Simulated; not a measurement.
**Charge state −1 of V_N in AlN (P6_3mc)**

Aim: the structure, spin and electronic states of V_N in AlN (P6_3mc) with charge −1. The model is a cell of 96 host atoms with 1 N taken out.

Method: plane-wave PAW DFT, r2SCAN; relaxation and single points of a defect supercell at fixed charge in a uniform background.

## (1) Starting point

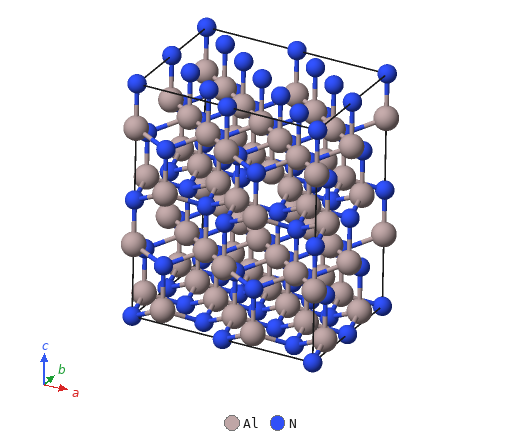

The cell as given, slightly off an axis (aluminium light grey, nitrogen blue). Some periodic images of atoms are drawn too.

The cell holds 95 atoms: 48 Al and 47 N. Its edges and angles: a = 10.761 Å, b = 10.761 Å, c = 9.956 Å, α = 90.0°, β = 90.0°, γ = 120.0°. It derives from AlN (space group P6_3mc). Nearest the centre at fractional (0.667, 0.500, 0.440): Al52 at 1.89 Å, Al77 at 1.89 Å, Al78 at 1.89 Å, Al74 at 1.90 Å, N70 at 3.07 Å, N94 at 3.07 Å, N95 at 3.07 Å, N58 at 3.07 Å. The cell carries charge −1.

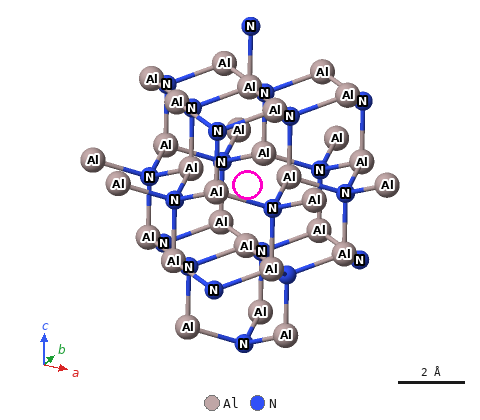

The atoms within 5 Å of the centre. A ring marks the centre wherever it is empty.

Known beforehand: the electronic dielectric constant, (4.49, 4.49, 4.72), and the static one, (8.15, 8.15, 9.65), computed on the host (DFPT, PBEsol, on the r2SCAN cell), and a cell off the functional's own equilibrium shifts the ionic part.

The cell's shortest repeat is 10.0 Å.

Spin is on, and the cell's moment is fixed at 2 μB.

## (2) Geometry, r2SCAN

Random displacements of about 0.05 Å break the site symmetry at the start, so that the relaxation can reach a distorted minimum if there is one. Forces are taken at one point at (¼, ¼, ¼). The cell holds 1 electron more than the neutral one, with a uniform background that keeps it neutral on the whole. The moment is locked at 2 μB to get this spin state; other moments, where tried, are runs of their own.

File qm1_M2.relax/input.yaml:

```yaml
crystal:
  lattice:
    - [4.65978274, 2.69032688, 0.0]
    - [-4.65978279, 2.69032679, 0.0]
    - [0.0, 0.0, 4.97823886]
  atoms:
    - { symbol: Al, position: [0.0, 0.33333333, 0.49920333] }
    - { symbol: Al, position: [0.33333333, 0.0, 0.49920333] }
    - { symbol: Al, position: [0.66666667, 0.66666667, 0.49920333] }
    - { symbol: Al, position: [0.0, 0.66666667, 0.99920333] }
    - { symbol: Al, position: [0.33333333, 0.33333333, 0.99920333] }
    - { symbol: Al, position: [0.66666667, 0.0, 0.99920333] }
    - { symbol: "N", position: [0.0, 0.33333333, 0.88079667] }
    - { symbol: "N", position: [0.33333333, 0.0, 0.88079667] }
    - { symbol: "N", position: [0.66666667, 0.66666667, 0.88079667] }
    - { symbol: "N", position: [0.0, 0.66666667, 0.38079667] }
    - { symbol: "N", position: [0.33333333, 0.33333333, 0.38079667] }
    - { symbol: "N", position: [0.66666667, 0.0, 0.38079667] }
  supercell: [2, 2, 2]
  defects: [{ vacancy: 79 }]
total_charge: -1
basis:
  ecutwfc: 500
  xc_grid: 2
hamiltonian:
  xc: r2scan
  pseudopotentials: { kind: paw, paw: { folder: soft_1 } }
kpoints:
  mp_grid: { grid: [1, 1, 1], shift: [0.25, 0.25, 0.25] }
magnetization:
  spin_polarized: true
  initial_magnetization: 2
  spin_locking: { lock_magnetization: hard }
scf:
  occupations: { method: fixed }
  max_iter: 60
output:
  forces: true
  charged_corrections: { epsilon: [4.49, 4.49, 4.72], static_epsilon: [8.15, 8.15, 9.65] }
relax:
  f_tol: 0.02
  max_steps: 80
  random_displacement: { amplitude: 0.05, seed: 1191 }
checkpoint:
  write: "../qm1_M2.relax.run"
  compress: false
  write_wavefunctions: true
  write_every: 100000
```

Command:

```sh
$ dft run input.yaml --threads 8 --pin off --max-ram 15073MiB --backend cpu --events-out ev --progress --plain --runs-dir out
```

Numbers of over 12 decimals in the logs are rounded to 6 here.

What it wrote:

```text
[... repeated set-up lines and file paths are left out, and long positions are rounded to six places ...]
Warning: This run holds its total moment fixed (magnetization.spin_locking.lock_magnetization: hard) and mixes its density by anderson or broyden (scf.mixing.algorithm, typed or taken by auto). [...]
Engine: dft, aarch64-unknown-linux-gnu
Pseudopotentials: kind: paw
Pseudopotential: Al, paw, valence charge 3, recommended cutoff 500 eV (meta_gga), soft_1/Al.paw
Pseudopotential: N, paw, valence charge 5, recommended cutoff 500 eV (meta_gga), soft_1/N.paw
Functional definition: r2SCAN
  parameter k0 = 0.174
  parameter k1 = 0.065
  parameter a1 = 4.9479
  exchange = r2scan_x(k0 = k0, k1 = k1, a1 = a1)
  correlation = r2scan_c
Crystal: 95 atoms, lattice volume = 998.542 Å³
Basis set: ecut = 500 eV, 25363 PW (Γ), exchange–correlation on 160×160×150 points (8 copies of the dense FFT grid, shifted against one another)
Bands: 286, of which v1, the nominal top of the filled ones, is band 190 counted from 1 (189 counted from 0)
Symmetry: 1 space group operations
k-points: 1
Non-local potential: Al, projectors of the file, l = 0: 2, l = 1: 2, l = 2: 1
Non-local potential: N, projectors of the file, l = 0: 2, l = 1: 2, l = 2: 1
PAW form: soft (Blöchl's): semilocal exchange-correlation on the pseudo side does not see the compensation charge
PAW frozen core: Al, regenerated for the run's functional (the file was generated under x = pbe(κ = 0.804, μ = 0.219515), c = pbe(β = 0.066725))
PAW frozen core: N, regenerated for the run's functional (the file was generated under x = pbe(κ = 0.804, μ = 0.219515), c = pbe(β = 0.066725))
PAW one-centre angular grid: Al, 302 points (default); XC on 160 Gauss nodes
PAW one-centre angular grid: N, 302 points (default); XC on 160 Gauss nodes
Initial density: superposition of atomic densities (chi_scale 0.1, normalization cell, long waves kept (reshape's long-wave potential 0.20 eV rms))
Starting moments: Σ|m| = 2 μB on 95 of 95 sites
Initial wavefunctions: pseudopotential atomic-orbital guess
Functional: x = r2scan, c = r2scan; τ floored in thin density (d = 2e-4 eV/Å³)
SCF iter   1: F=—  HF=-44207.351941 eV  |F-HF|=—  |Δ(HF+E_count)|=         —  Δρ=6.57e-2 (↑6.50e-2 ↓6.57e-2)  dr2=2.11e2  dr2_τ=6.28e0  dr2_m=1.26e-1  M=2.000 μB ∫|m|=2.007 μB  β_m=1.20  ethr=3.10e-3  ⟨swp⟩=5.0  Hψ=1810  notcnv=0  defer=182
preconditioner: auto → Resta (q_TF=auto, 2.323 Å⁻¹)  ε∞=3.3  [insulator: Δε(μ)=0.188 eV  Ē_g=15.133 eV  n_scr=198 (ndim 8)  ℏωp=22.9 eV  f_vac=0.000  ε∞_Penn≈3.3]
spin=Collinear: Resta preconditioning applied to the charge; magnetization (m = ρ↑ − ρ↓) channel mixes plain (no charge-response kernel on spin).
SCF iter   2: F=—  HF=-44166.788650 eV  |F-HF|=—  |Δ(HF+E_count)|=    4.06e1  Δρ=3.40e-2 (↑3.40e-2 ↓3.39e-2)  dr2=5.75e1  dr2_τ=4.75e-1  dr2_m=4.43e-3  M=2.000 μB ∫|m|=2.159 μB  β_m=1.20  ethr=3.10e-3  ⟨swp⟩=3.0  Hψ=982  notcnv=0  defer=187  κ⁻¹=1.0e0(r=1)
SCF iter   3: F=—  HF=-44161.514721 eV  |F-HF|=—  |Δ(HF+E_count)|=    5.27e0  Δρ=1.74e-2 (↑1.73e-2 ↓1.74e-2)  dr2=7.83e0  dr2_τ=7.74e-2  dr2_m=1.23e-3  M=2.000 μB ∫|m|=2.260 μB  β_m=1.20  ethr=3.10e-3  ⟨swp⟩=2.5  Hψ=877  notcnv=0  defer=186  κ⁻¹=6.2e-2(r=2)
SCF iter   4: F=—  HF=-44162.312616 eV  |F-HF|=—  |Δ(HF+E_count)|=   7.98e-1  Δρ=1.15e-2 (↑1.14e-2 ↓1.15e-2)  dr2=2.68e0  dr2_τ=3.81e-2  dr2_m=5.59e-4  M=2.000 μB ∫|m|=2.218 μB  β_m=1.20  ethr=2.06e-3  ⟨swp⟩=2.0  Hψ=497  notcnv=0  defer=187  κ⁻¹=6.7e-3(r=3)
SCF iter   5: F=—  HF=-44162.533420 eV  |F-HF|=—  |Δ(HF+E_count)|=   2.21e-1  Δρ=1.27e-3 (↑1.27e-3 ↓1.21e-3)  dr2=5.08e-2  dr2_τ=8.26e-4  dr2_m=5.36e-4  M=2.000 μB ∫|m|=2.179 μB  β_m=1.20  ethr=7.06e-4  ⟨swp⟩=3.0  Hψ=643  notcnv=0  defer=187  κ⁻¹=7.5e-5(r=4)
SCF iter   6: F=—  HF=-44162.536439 eV  |F-HF|=—  |Δ(HF+E_count)|=   3.02e-3  Δρ=7.22e-4 (↑7.22e-4 ↓7.19e-4)  dr2=1.37e-2  dr2_τ=1.92e-4  dr2_m=1.78e-4  M=2.000 μB ∫|m|=2.175 μB  β_m=1.20  ethr=1.34e-5  ⟨swp⟩=4.0  Hψ=810  notcnv=0  defer=188  κ⁻¹=6.2e-5(r=5)
SCF iter   7: F=—  HF=-44162.539332 eV  |F-HF|=—  |Δ(HF+E_count)|=   2.89e-3  Δρ=2.84e-4 (↑2.84e-4 ↓2.72e-4)  dr2=1.89e-3  dr2_τ=2.25e-5  dr2_m=4.18e-5  M=2.000 μB ∫|m|=2.175 μB  β_m=1.20  ethr=3.59e-6  ⟨swp⟩=3.0  Hψ=687  notcnv=0  defer=188  κ⁻¹=7.0e-6(r=6)
SCF iter   8: F=—  HF=-44162.539798 eV  |F-HF|=—  |Δ(HF+E_count)|=   4.66e-4  Δρ=1.80e-4 (↑1.80e-4 ↓1.76e-4)  dr2=8.77e-4  dr2_τ=9.43e-6  dr2_m=4.28e-6  M=2.000 μB ∫|m|=2.171 μB  β_m=1.20  ethr=4.97e-7  ⟨swp⟩=2.5  Hψ=894  notcnv=0  defer=188  κ⁻¹=2.5e-6(r=7)
SCF iter   9: F=—  HF=-44162.539990 eV  |F-HF|=—  |Δ(HF+E_count)|=   1.92e-4  Δρ=5.29e-5 (↑4.92e-5 ↓5.29e-5)  dr2=1.06e-4  dr2_τ=9.65e-7  dr2_m=2.83e-6  M=2.000 μB ∫|m|=2.170 μB  β_m=1.20  ethr=2.31e-7  ⟨swp⟩=2.5  Hψ=673  notcnv=0  defer=188  κ⁻¹=4.8e-7(r=8)
SCF iter  10: F=—  HF=-44162.540009 eV  |F-HF|=—  |Δ(HF+E_count)|=   1.95e-5  Δρ=2.59e-5 (↑2.30e-5 ↓2.59e-5)  dr2=1.85e-5  dr2_τ=2.10e-7  dr2_m=3.77e-7  M=2.000 μB ∫|m|=2.170 μB  β_m=1.20  ethr=2.80e-8  ⟨swp⟩=2.5  Hψ=670  notcnv=0  defer=188  κ⁻¹=3.5e-7(r=8)
SCF iter  11: F=—  HF=-44162.540014 eV  |F-HF|=—  |Δ(HF+E_count)|=   4.83e-6  Δρ=1.30e-5 (↑1.18e-5 ↓1.30e-5)  dr2=3.64e-6  dr2_τ=7.34e-8  dr2_m=1.78e-7  M=2.000 μB ∫|m|=2.170 μB  β_m=1.20  ethr=2.63e-9  ⟨swp⟩=4.0  Hψ=1292  notcnv=0  κ⁻¹=7.9e-7(r=8)
SCF iter  12: F=—  HF=-44162.540017 eV  |F-HF|=—  |Δ(HF+E_count)|=   2.54e-6  Δρ=7.92e-6 (↑7.92e-6 ↓6.53e-6)  dr2=1.61e-6  dr2_τ=2.13e-8  dr2_m=5.84e-8  M=2.000 μB ∫|m|=2.170 μB  β_m=1.20  ethr=9.59e-10  ⟨swp⟩=4.0  Hψ=1243  notcnv=0  κ⁻¹=1.4e-7(r=8)
SCF iter  13: F=-44162.540017 eV  HF=-44162.540017 eV  |F-HF|=2.01e-7  |Δ(HF+E_count)|=   6.08e-7  Δρ=5.57e-6 (↑5.57e-6 ↓4.70e-6)  dr2=8.46e-7  dr2_τ=1.12e-8  dr2_m=1.69e-8  M=2.000 μB ∫|m|=2.170 μB  ethr=4.23e-10  ⟨swp⟩=3.5  Hψ=1239  notcnv=0
SCF 1 converged in 13 iterations: F = -44162.540017 eV  dr2 = 8.46e-7
  greatest PAW one-centre occupation: 0.808 electrons in one spin orbital (limit 2), on the N atom at site 78 (counted from 0), in its partial waves of l = 0
relax step   1: F+E_penalty+E_count = -44162.54001723 eV  Δ(F+E_penalty+E_count) = +0.000e0 eV  max|allowed force component| = 2.027e0 eV/Å  Δτ_max = 0.0000 Å  (13 SCF iters, dr2 threshold 1.00e-5 eV, accepted)
[... the SCF cycles and remarks between the steps are left out from here to the last step ...]
relax step   2: F+E_penalty+E_count = -44164.60160591 eV  Δ(F+E_penalty+E_count) = -2.062e0 eV  max|allowed force component| = 1.025e0 eV/Å  Δτ_max = 0.1383 Å  (8 SCF iters, dr2 threshold 1.00e-4 eV, accepted)
relax step   3: F+E_penalty+E_count = -44165.31591604 eV  Δ(F+E_penalty+E_count) = -7.143e-1 eV  max|allowed force component| = 3.168e-1 eV/Å  Δτ_max = 0.0926 Å  (7 SCF iters, dr2 threshold 6.56e-5 eV, accepted)
relax step   4: F+E_penalty+E_count = -44165.20149706 eV  Δ(F+E_penalty+E_count) = +1.144e-1 eV  max|allowed force component| = 8.018e-1 eV/Å  Δτ_max = 0.1059 Å  (8 SCF iters, dr2 threshold 9.59e-6 eV, rejected (line search))
relax step   5: F+E_penalty+E_count = -44165.34860796 eV  Δ(F+E_penalty+E_count) = -3.269e-2 eV  max|allowed force component| = 5.313e-2 eV/Å  Δτ_max = 0.0276 Å  (10 SCF iters, accepted)
relax step   6: F+E_penalty+E_count = -44165.35085546 eV  Δ(F+E_penalty+E_count) = -2.248e-3 eV  max|allowed force component| = 3.502e-2 eV/Å  Δτ_max = 0.0076 Å  (9 SCF iters, accepted)
relax step   7: F+E_penalty+E_count = -44165.33280033 eV  Δ(F+E_penalty+E_count) = +1.806e-2 eV  max|allowed force component| = 2.254e-1 eV/Å  Δτ_max = 0.0601 Å  (12 SCF iters, rejected (line search))
relax step   8: F+E_penalty+E_count = -44165.35263082 eV  Δ(F+E_penalty+E_count) = -1.775e-3 eV  max|allowed force component| = 3.431e-2 eV/Å  Δτ_max = 0.0285 Å  (11 SCF iters, accepted)
relax step   9: F+E_penalty+E_count = -44165.35315879 eV  Δ(F+E_penalty+E_count) = -5.280e-4 eV  max|allowed force component| = 1.596e-2 eV/Å  Δτ_max = 0.0086 Å  (8 SCF iters, dr2 threshold 5.12e-7 eV, accepted)
iter 1 solved again at ethr=7.76e-12 eV; its pass at ethr=3.10e-3 eV (dr2=2.95e-8 eV) is discarded
SCF iter   1: F=—  HF=-44165.353159 eV  |F-HF|=—  |Δ(HF+E_count)|=         —  Δρ=1.03e-6 (↑1.00e-6 ↓1.03e-6)  dr2=2.95e-8  dr2_τ=2.72e-10  dr2_m=1.36e-9  M=2.000 μB ∫|m|=2.182 μB  β_m=1.20  ethr=7.76e-12  ⟨swp⟩=1.0  Hψ=1298  notcnv=0  defer=183
SCF iter   2: F=-44165.353159 eV  HF=-44165.353159 eV  |F-HF|=1.14e-8  |Δ(HF+E_count)|=   2.22e-8  Δρ=7.11e-7 (↑7.11e-7 ↓6.89e-7)  dr2=1.49e-8  dr2_τ=1.09e-10  dr2_m=2.59e-10  M=2.000 μB ∫|m|=2.182 μB  ethr=7.76e-12  ⟨swp⟩=1.0  Hψ=1255  notcnv=0
SCF 10 converged in 2 iterations: F = -44165.353159 eV  dr2 = 1.49e-8
relax step  10: F+E_penalty+E_count = -44165.35315881 eV  Δ(F+E_penalty+E_count) = -1.312e-8 eV  max|allowed force component| = 1.596e-2 eV/Å  Δτ_max = 0.0000 Å  (2 SCF iters, accepted)
NSCF: frozen V_eff on 1 k-points
the band table was solved once a step of the walk had ended and its energy, with any forces and stress, was formed, with the checks that follow a solve (3034 applications of the Hamiltonian). They found nothing against the state; [...]
iter 1 solved again at ethr=3.91e-12 eV; its pass at ethr=3.10e-3 eV (dr2=1.48e-8 eV) is discarded
SCF iter   1: F=—  HF=-44165.353159 eV  |F-HF|=—  |Δ(HF+E_count)|=         —  Δρ=7.11e-7 (↑7.11e-7 ↓6.89e-7)  dr2=1.49e-8  dr2_τ=1.10e-10  dr2_m=2.61e-10  M=2.000 μB ∫|m|=2.182 μB  β_m=1.20  ethr=3.91e-12  ⟨swp⟩=1.0  Hψ=1588  notcnv=0
SCF iter   2: F=-44165.353159 eV  HF=-44165.353159 eV  |F-HF|=6.96e-9  |Δ(HF+E_count)|=   8.19e-9  Δρ=5.44e-7 (↑5.44e-7 ↓5.13e-7)  dr2=8.90e-9  dr2_τ=5.71e-11  dr2_m=6.93e-11  M=2.000 μB ∫|m|=2.182 μB  ethr=3.91e-12  ⟨swp⟩=3.0  Hψ=964  notcnv=0
SCF 11 converged in 2 iterations: F = -44165.353159 eV  dr2 = 8.90e-9
NSCF: frozen V_eff on 1 k-points
the band table was solved once a step of the walk had ended and its energy, with any forces and stress, was formed, with the checks that follow a solve (1965 applications of the Hamiltonian). They found nothing against the state; [...]
SCF converged after 2 iterations
Stability not checked: this state was not tested for a lower state beside it, because the mixer in use, unlike msr1, does not test its closes by its own steps (another_mixer; see scf.mixing.algorithm and scf.lower_state_search)
Magnetization: 2.0000 μB (191.0000 up, 189.0000 down)
Absolute magnetization: 2.1915 μB (∫|ρ↑−ρ↓|, with the PAW one-centre terms)
Spin contamination: 0.0204 ħ² per cell (⟨S²⟩ above its minimum at these occupations)
Per-site moments (μB) at R_I (Å): [(1.0182954365622327e-5, 0.779258), (4.992512642877364e-5, 0.778228), (-0.000444191, 0.778950), [... 92 left out ...]
Free energy (F): -44165.353159 eV
Harris-Foulkes:  -44165.353159 eV  (|F-HF|=6.96e-9)
Internal energy: -44165.353159 eV  (E = F + TS)
E sigma→0 (E₀):  -44165.353159 eV
Fermi energy:    10.252121 (↑ 10.252121, ↓ 7.365154) eV
--- Per-component energies (eV) ---
  E_band       = 538.936321
  E_kinetic    = 7454.519170
  E_local      = -10118.223074  (includes V_loc(G=0)·N_el)
  E_nonlocal   = 2059.648615
  E_hartree    = 3795.731103
  E_xc         = -4570.668223
  E_vxc        = -5585.990275  (∫ρ·V_xc dr)
  E_paw        = -28909.296509  (= ΣΔE_a)
  E_vpaw       = -1160.082507  (= ΣTr[D̂ρ^β])
  E_aug_tail   = 0.000610  (compensation charges beyond the density's cutoff)
  E_vtau       = 297.601505  (kinetic-family band-sum trace: ∫τ·v_τ [+ j·A + Jᵃ·Aᵃ] dr)
  E_ewald      = -13872.790115
  E_core_change = -4.274734  (= ΣΔE_core)
  E_smearing   = -0.000000  (= −TS)
  E_closure    = 0.000000  (closes the sum)
  E_deformation_potential = -17.131718  (in the stress; not in F)
  Σ components = -44165.353159   (vs F -44165.353159, Δ=0.00e0)
--- Forces (eV/Å), atoms counted from 1 ---
  atom   1  Al     0.00157024    -0.00027135     0.00083539
  atom   2  Al     0.00259778    -0.00043067     0.00135026
  [... 49 atoms left out ...]
  atom  52  Al     0.00368681     0.00721634    -0.00657348
  [... 5 atoms left out ...]
  atom  58  N     -0.00398823     0.00231049     0.00241865
  [... 11 atoms left out ...]
  atom  70  N      0.00001457    -0.00042001     0.00048861
  [... 3 atoms left out ...]
  atom  74  Al     0.00512205    -0.00125139     0.00828813
  [... 2 atoms left out ...]
  atom  77  Al     0.00571162     0.00309728    -0.00067105
  atom  78  Al    -0.01596272    -0.00667430    -0.00671909
  [... 3 atoms left out ...]
  atom  82  N      0.00161000    -0.00275957     0.00599061
  atom  83  N     -0.00279650     0.00244716    -0.00160649
  [... 10 atoms left out ...]
  atom  94  N     -0.00180033    -0.00104307    -0.00008349
  atom  95  N     -0.00143694    -0.00285938     0.00158843
  max |Σ_I F_I| component: 9.38e-3 eV/Å
--- Charged-cell corrections in eV (Makov–Payne, q = -1.000 e, ε = [8.150, 8.150, 9.650]) ---
  F (periodic)     = -44165.353159  (uncorrected; the corrections below are reported, never added to it)
  E_corr1          = +0.238391  (monopole, q²α_M/2ε̄L, of the cell on which ε is isotropic)
  F Makov-Payne    = -44165.114768  (F + E_corr1; no measured alignment; for a localised charge, not one spread in a band: unchecked)
  no potential alignment in this run, which stands beside a crystal: run the host's input off dft write-host-input, and read the two finished runs by dft place-levels (neither reads a slab, a wire or a sheet, whose cell leaves a vacuum)
--- Band table (eV) ---
  k-point 0 ↑: bands = ["-8.8871", "-8.6648", "-8.5891", "-8.4316", [... 278 left out ...] "17.9321", "17.9779", "18.0242", "18.2032"]
  k-point 0 ↓: bands = ["-8.8761", "-8.6576", "-8.5686", "-8.4189", [... 278 left out ...] "17.9851", "18.0266", "18.1143", "18.2554"]
--- Relaxed structure (10 steps of the walk, 8 accepted, 0 SCFs on fresh bases) ---
  F+E_penalty+E_count = -44165.35315881 eV   max|allowed force component| = 1.596e-2 eV/Å
  atoms:
    - { symbol: Al, position: [-0.001450, 0.165522, 0.250490] }
    - { symbol: Al, position: [0.165525, -0.000944, 0.250402] }
    [... 49 atoms left out ...]
    - { symbol: Al, position: [0.501423, 0.345090, 0.497290] }
    [... 5 atoms left out ...]
    - { symbol: N, position: [0.496941, 0.330490, 0.185155] }
    [... 11 atoms left out ...]
    - { symbol: N, position: [0.496986, 0.330392, 0.691870] }
    [... 3 atoms left out ...]
    - { symbol: Al, position: [0.666732, 0.494830, 0.252618] }
    [... 2 atoms left out ...]
    - { symbol: Al, position: [0.667032, 0.651008, 0.504142] }
    - { symbol: Al, position: [0.829883, 0.510770, 0.496306] }
    [... 3 atoms left out ...]
    - { symbol: N, position: [0.666079, 0.663466, 0.190283] }
    - { symbol: N, position: [0.835622, 0.499568, 0.184529] }
    [... 10 atoms left out ...]
    - { symbol: N, position: [0.665979, 0.670284, 0.696960] }
    - { symbol: N, position: [0.834456, 0.499395, 0.691164] }
```

It took 3.8 min on 8 threads of Arm Neoverse V2, shared host; peak memory 4.3 GiB; 30 min of CPU time.

The steps of the relaxation:

| step | energy less that of the first step (eV) | largest force component (eV/Å) |
| --- | --- | --- |
| 1 | 0.0000 | 2.0275 |
| 2 | -2.0616 | 1.0246 |
| 3 | -2.7759 | 0.3168 |
| 4 | -2.6615 | 0.8018 |
| 5 | -2.8086 | 0.0531 |
| 6 | -2.8108 | 0.0350 |
| 7 | -2.7928 | 0.2254 |
| 8 | -2.8126 | 0.0343 |
| 9 | -2.8131 | 0.0160 |
| 10 | -2.8131 | 0.0160 |

Relaxation steps 4, 7 were tried and not accepted.

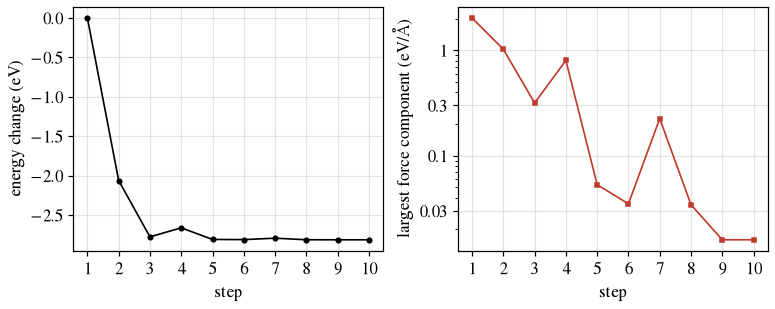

Energy and largest force along the relaxation.

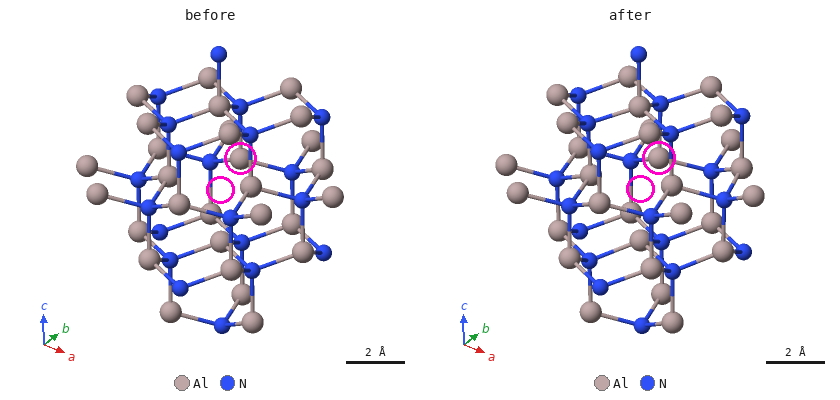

Before and after: the atoms that start within 5 Å of the centre. Al77, which moves most, is ringed if it is among them. A ring with no atom in it marks the empty centre.

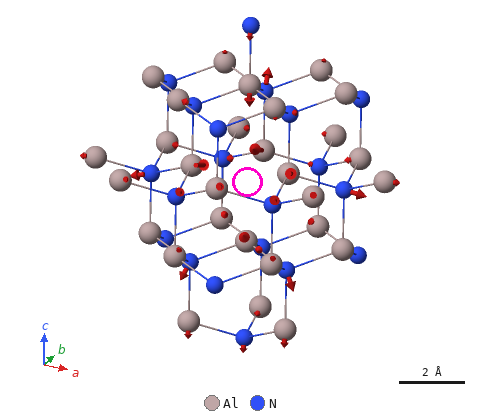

Displacements in the relaxation from the typed sites near the centre, exaggerated, the mean shift taken out; the longest in the cell stands for 0.18 Å. A ring marks the centre wherever it is empty.

The atoms that moved most (Å, from the sites as typed, ahead of the random displacement, the mean shift of all atoms taken out):

```
atom      dx      dy      dz  length
Al77   0.152  -0.077   0.045   0.176
Al78  -0.130   0.045  -0.033   0.141
Al52  -0.094   0.076  -0.023   0.123
 N94  -0.038   0.021   0.065   0.078
 N31   0.035   0.062  -0.015   0.073
  N9  -0.033  -0.058  -0.014   0.068
 N83   0.028   0.015  -0.059   0.067
Al74   0.051  -0.022   0.030   0.063
```

The largest force component ends at 0.0160 eV/Å, within the tolerance of 0.02 eV/Å. The energy fell by 2.81 eV, counted from the randomly displaced start.

Neighbours of the ideal centre at the end:

```csv
atom,distance (Å)
Al77,1.743
Al78,1.790
Al52,1.816
Al74,1.870
Al85,3.018
N82,3.051
N57,3.054
N55,3.068
N95,3.083
N79,3.083
N80,3.091
N70,3.099
```

(Part 1 of 2 ends here.)

[Logs are printed without paths, hosts, clocks, repeated set-up lines and the standing remarks that a program may print on its own settings, such as how far it seeks lower states.]

[Hosts, paths, dates, database ids (printed as entryN), source tags and the programs' standing remarks are cut or masked in the printed files.]

[A defect's name tells the site on which it was built; relaxed atoms can leave that site.]

[For some hosts the program warned that the k-mesh of the response run may be too coarse for force constants and the static dielectric constant; such warnings are not shown here.]
